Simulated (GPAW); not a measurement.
# Optical response of CdTe

Wanted: where CdTe starts to absorb, how strongly, and its refractive index. The cell comes from an older database entry, whose edges can differ from later determinations, mostly by under a per cent.

Method: DFT, LDA, plane-wave PAW (GPAW data sets), scalar-relativistic, RPA, optical limit, in GPAW 26.7.0.

The database entry behind the starting cell differs from later determinations by our own check (an axis about 1.1 % short against later determinations), so it need not match the best structure at ambient conditions.

### Step 1. The structure

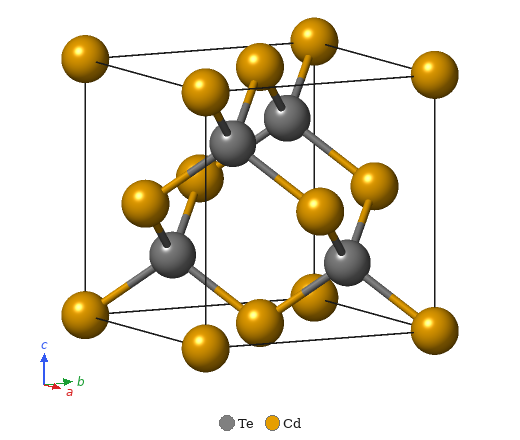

The starting structure, seen from a free direction (tellurium grey, cadmium orange). This picture shows the conventional cell, with its axes. Bonds to atoms that aren't drawn are left out. Some periodic images of atoms are drawn too.

Coordinates:

```xyz
2
Lattice="0.0000 3.2050 3.2050 3.2050 0.0000 3.2050 3.2050 3.2050 0.0000" Properties=species:S:1:pos:R:3 pbc="T T T"
Te    4.8075    4.8075    4.8075
Cd    0.0000    0.0000    0.0000
```

### Step 2. Bands for the response

At the fixed density, many empty bands are solved on the mesh of the response, since the spectrum sums over them.

This step: DFT, LDA, plane-wave PAW (GPAW data sets), scalar-relativistic, bands at fixed density (GPAW 26.7.0).

nscf.py reads:

```python
from ase.dft.bandgap import bandgap
from gpaw import GPAW, FermiDirac

calc = GPAW('gs.gpw').fixed_density(kpts={'size': (9, 9, 9), 'gamma': True}, nbands=46, convergence={'bands': 40},
                                    occupations=FermiDirac(0.001), txt='nscf.txt')
print('gap (eV)', bandgap(calc, output=None)[0])
print('direct gap (eV)', bandgap(calc, direct=True, output=None)[0])
print('top band over the Fermi level (eV)', min(calc.get_eigenvalues(kpt=k)[39] for k in range(len(calc.get_ibz_k_points()))) - calc.get_fermi_level())
calc.write('full.gpw', mode='all')
```

Command:

```bash
> OMP_NUM_THREADS=1 python nscf.py
```

Numbers of over 12 decimals in the logs are rounded to 6 here.

The program printed:

```text
Diagonalizing LCAO Hamiltonian
Converting LCAO to pw mode
convergence criteria:
- Maximum integral of absolute [eigenst]ate change: 4e-08 eV^2 / valence electron
maximum number of iterations: 150

SCF iterations
|iter     |      energy | eigst |  dens |
|iter:   1||             | +3.71 |       |
|iter:   2||             | +2.27 |       |
|iter:   3||             | +1.32 |       |
|iter:   4||             | +0.34 |       |
|iter:   5||             | -0.53 |       |
|iter:   6||             | -1.34 |       |
|iter:   7||             | -2.09 |       |
|iter:   8||             | -2.81 |       |
|iter:   9||             | -3.56 |       |
|iter:  10||             | -4.28 |       |
|iter:  11||             | -5.03 |       |
|iter:  12||             | -5.69 |       |
|iter:  13||             | -6.30 |       |
|iter:  14||             | -6.81 |       |
|iter:  15||             | -7.31 |       |
|iter:  16||             | -7.70c|       |
SCF steps: 16
  __  _  _
 | _ |_)|_||  |
 |__||  | ||/\| - 26.7.0

Versions:
  Python: 3.12.14
  ASE:    3.29.0
  Numpy:  2.5.5
  Scipy:  1.18.1
  Libxc:  7.0.0

Input parameters:
  mode=PW(ecut=500.0),
  convergence={'bands': 40},
  gpts=array([24, 24, 24]),
  kpts=MonkhorstPack(size=(9, 9, 9), gamma=True),
  maxiter=150,
  nbands=46,
  occupations=Occupations(name='fermi-dirac', width=0.001, fixmagmom=False),
  parallel={},
  xc=XC(name='LDA')

--- standard output ---
gap (eV) 0.609546
direct gap (eV) 0.609546
top band over the Fermi level (eV) 28.565468
```

The job ended after 78 s (1 thread of Arm Neoverse V1, shared host; peak memory 0.19 GiB).

This step gave:

| Property | Result |
| --- | --- |
| gap on the k-mesh | 0.6095 eV |
| direct gap on the mesh | 0.6095 eV |

### Step 3. Dielectric function, RPA

Transitions between filled and empty bands, summed over the zone, give the optical response, so mesh, band count and broadening shape it.

The induced potential is part of this response.

This step: DFT, LDA, plane-wave PAW (GPAW data sets), scalar-relativistic, RPA, optical limit (GPAW 26.7.0).

df.py reads:

```python
from gpaw.response.df import DielectricFunction

df = DielectricFunction('full.gpw', frequencies={'type': 'nonlinear', 'domega0': 0.03, 'omega2': 8},
                        ecut=50,
                        eta=0.15,
                        nbands=40,
                        txt='df.txt')
for direction in ['x']:
    df.get_dielectric_function(xc='RPA', direction=direction, filename=f'df_{direction}.csv')
```

Command:

```bash
> OMP_NUM_THREADS=1 python df.py
```

The program printed:

```text
Using integrator: PointIntegrator
NonLinearFrequencyDescriptor(from 0.000 to 42.921 eV, 445 points)
Nonperiodic BCs:  [False False False]
Using integrator: PointIntegrator
NonLinearFrequencyDescriptor(from 0.000 to 42.921 eV, 445 points)
Nonperiodic BCs:  [False False False]

Calculating chi0 body with:
    Ground state adapter containing:
    Number of spins: 1
    Number of kpoints: 729
    Number of irreducible kpoints: 35
    Number of completely occupied states: 9
    Number of partially occupied states: 9

    Linear response parametrization:
    q_c: [0.0, 0.0, 0.0]
    Number of frequency points: 445
    Planewave cutoff: 50.0
    Number of bands: 40
    Number of planewaves: 59
    Broadening (eta): 0.15

Integrating chi0 body.

Symmetries of q_c:
    Direct symmetries (Uq -> q): 24
    Indirect symmetries (TUq -> q): 24
In total 48 allowed symmetries.

35 groups of equivalent kpoints. 95.198903% reduction.

Integral kind: spectral function

Calculating chi0 optical extensions with:
    Ground state adapter containing:
    Number of spins: 1
    Number of kpoints: 729
    Number of irreducible kpoints: 35
    Number of completely occupied states: 9
    Number of partially occupied states: 9

    Linear response parametrization:
    Number of frequency points: 445
    Planewave cutoff: 50.0
    Number of bands: 40
    Number of planewaves: 59
    Broadening (eta): 0.15
Integrating chi0 head and wings.

Symmetries of q_c:
    Direct symmetries (Uq -> q): 24
    Indirect symmetries (TUq -> q): 24
In total 48 allowed symmetries.

35 groups of equivalent kpoints. 95.198903% reduction.

Integral kind: spectral function wings
```

The job ended after 10 s (1 thread; peak memory 0.28 GiB).

Numbers from this step:

```
electronic dielectric constant ε∞, mean over x, y and z (by symmetry where fewer were run) : 11.14
```

The Im ε, E ∥ x has structure finer than the step of the table below, so its rows give means over 0.5 eV, whole bins alone (the curve runs from 0 to 14.0 eV). Peaks (eV: height): 0.62: 6.01, 1.59: 4.47, 2.47: 6.96, 3.30: 8.00, 4.29: 12.7, 5.08: 9.10.

Sum at mesh points, not converged in k; values under the direct gap are tails of Lorentzian lines. Im ε, E ∥ x against photon energy; means over each step:

```
photon energy (eV)  Im ε, E ∥ x
               0.5         3.50
               1.0         1.52
               1.5         2.99
               2.0         3.72
               2.5         6.31
               3.0         6.96
               3.5         6.59
               4.0         8.03
               4.5         10.2
               5.0         8.47
               5.5         6.82
               6.0         5.50
               6.5         4.90
               7.0         3.65
               7.5         3.11
               8.0         2.24
               8.5         1.68
               9.0         1.47
               9.5         1.28
              10.0         1.14
              10.5        0.902
              11.0        0.925
              11.5        0.963
              12.0        0.672
              12.5        0.652
              13.0        0.747
              13.5        0.657
```

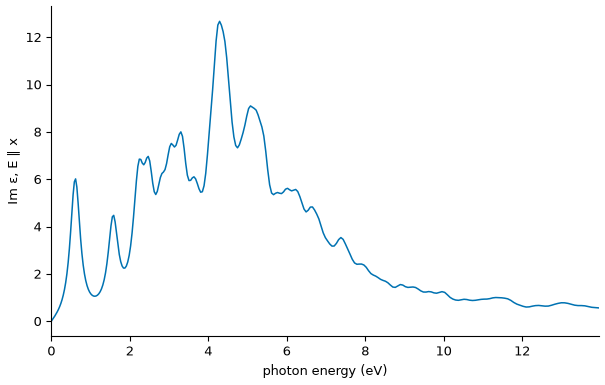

Im ε, E ∥ x, plotted against photon energy.

The reflectivity at normal incidence, E ∥ x has structure finer than the step of the table below, so its rows give means over 1 eV, whole bins alone (the curve runs from 0 to 14.0 eV). Peaks (eV: height): 0.5: 32.4, 2.2: 32.8, 4.5: 43.0, 5.5: 45.3, 6.9: 44.0, 7.7: 44.9, 10.2: 34.8.

Sum at mesh points, not converged in k. Reflectivity at normal incidence, E ∥ x against photon energy; means over each step:

```
photon energy (eV)  reflectivity at normal incidence, E ∥ x (%)
                 1                                         25.9
                 2                                         29.1
                 3                                         29.9
                 4                                         33.6
                 5                                         39.0
                 6                                         38.3
                 7                                         40.6
                 8                                         42.8
                 9                                         36.3
                10                                         31.4
                11                                         22.0
                12                                         21.5
                13                                         13.7
```

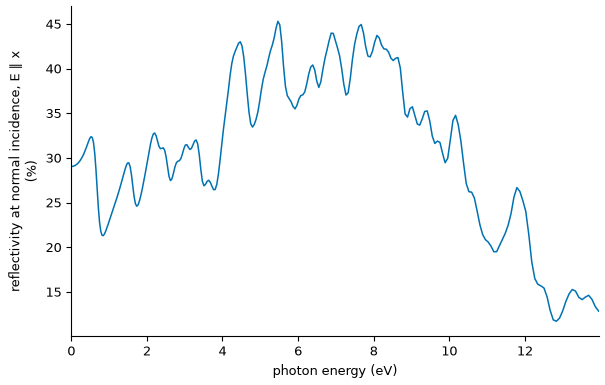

Reflectivity at normal incidence, E ∥ x against photon energy.

The Im ε, E ∥ x has structure finer than the step of the table below, so its rows give means over 1 eV, whole bins alone (the curve runs from 0 to 14.0 eV). Peaks (eV: height): without local fields 0.6: 6.02, 1.6: 4.63, 3.3: 9.00, 4.2: 16.0, 5.0: 11.2; with local fields 0.6: 6.01, 1.6: 4.47, 2.5: 6.96, 3.3: 8.00, 4.3: 12.7, 5.1: 9.10.

Sum at mesh points, not converged in k; values under the direct gap are tails of Lorentzian lines. The Im ε, E ∥ x by photon energy; means over each step:

```
photon energy (eV)  without local fields  with local fields
                 1                  2.61               2.57
                 2                  4.85               4.51
                 3                  7.54               6.74
                 4                  10.6               8.51
                 5                  10.1               8.34
                 6                  6.66               5.43
                 7                  4.10               3.86
                 8                  2.16               2.27
                 9                  1.50               1.46
                10                  1.10               1.11
                11                 0.958              0.937
                12                 0.674              0.733
                13                 0.742              0.705
```

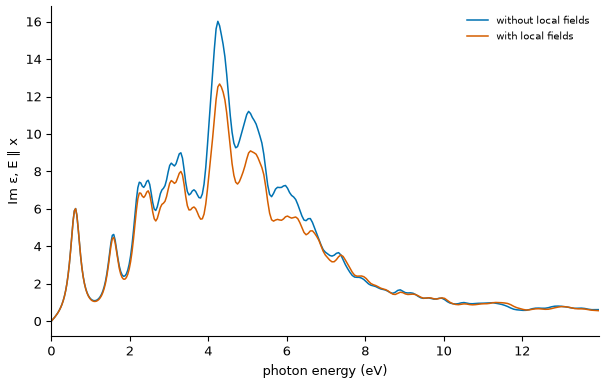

Im ε, E ∥ x against photon energy.

The loss function −Im 1/ε at q → 0, E ∥ x has structure finer than the step of the table below, so its rows give means over 1 eV, whole bins alone (the curve runs from 0 to 14.0 eV). Peaks (eV: height): 12.2: 1.65.

Sum at mesh points, not converged in k; values under the direct gap are tails of Lorentzian lines. Table of loss function −Im 1/ε at q → 0, E ∥ x by energy loss; means over each step:

```
energy loss (eV)  loss function −Im 1/ε at q → 0, E ∥ x
               1                                 0.0301
               2                                 0.0402
               3                                 0.0742
               4                                 0.0757
               5                                  0.117
               6                                  0.174
               7                                  0.216
               8                                  0.296
               9                                  0.497
              10                                  0.736
              11                                   1.03
              12                                   1.35
              13                                   1.37
```

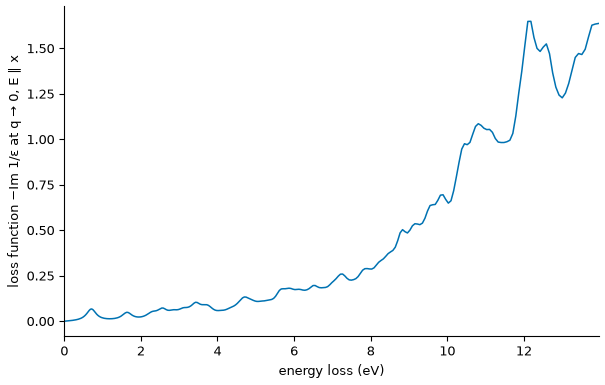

Loss function −Im 1/ε at q → 0, E ∥ x, plotted against energy loss.

At chosen wavelengths:

```
wavelength (nm)     n      k  R (%)     1/α
            800  3.18  0.683   29.1   93 nm
            633  3.22  0.401   28.3  126 nm
            532  3.14  1.061   31.2   40 nm
            450  2.99  0.986   29.2   36 nm
            405  2.94  1.275   31.5   25 nm
            308  3.18  1.258   33.2   19 nm
            193  1.31  1.843   40.0  8.3 nm
```

Below the direct gap, k and the depth come from the tails of the Lorentzian lines, not from transitions.

Rows near the edge hang on the gap, which this functional as a rule makes too small, and phonon-assisted absorption is left out.

### Step 4. Summary of results

* electronic dielectric constant ε∞, mean over x, y and z (by symmetry where fewer were run) (RPA): 11.1

**Reading.** At this level (LDA, RPA) CdTe has ε∞ = 11.1 and n = 2.62 at 1550 nm. On the mesh the gap is 0.61 eV and the least direct gap 0.61 eV. Local fields change the static value along x from 12.13 to 11.14 (-8 %). Excitons and phonon-assisted transitions are missing; LDA gaps are as a rule too small, which pulls the onset down and ε∞ up. Spin-orbit coupling is left out although heavy atoms are present. In this version of GPAW the matrix elements of the optical limit are incomplete, which can lower ε − 1 by up to a tenth where first-row anions or d states rule, and shift it by more in d metals. The sum runs over mesh points 0.19 Å⁻¹ apart with no interpolation, so peaks are partly noise of the mesh; over so small a direct gap single mesh points weigh heavily, so ε∞, n and their changes from run to run can be far off.

[Machine, clock and banner lines and Python warnings are left out of the logs.]

[Logs are printed without paths, hosts, clocks, repeated set-up lines and the standing remarks that a program may print on its own settings, such as how far it seeks lower states.]

[Hosts, paths, dates, database ids (printed as entryN), source tags and the programs' standing remarks are cut or masked in the printed files.]
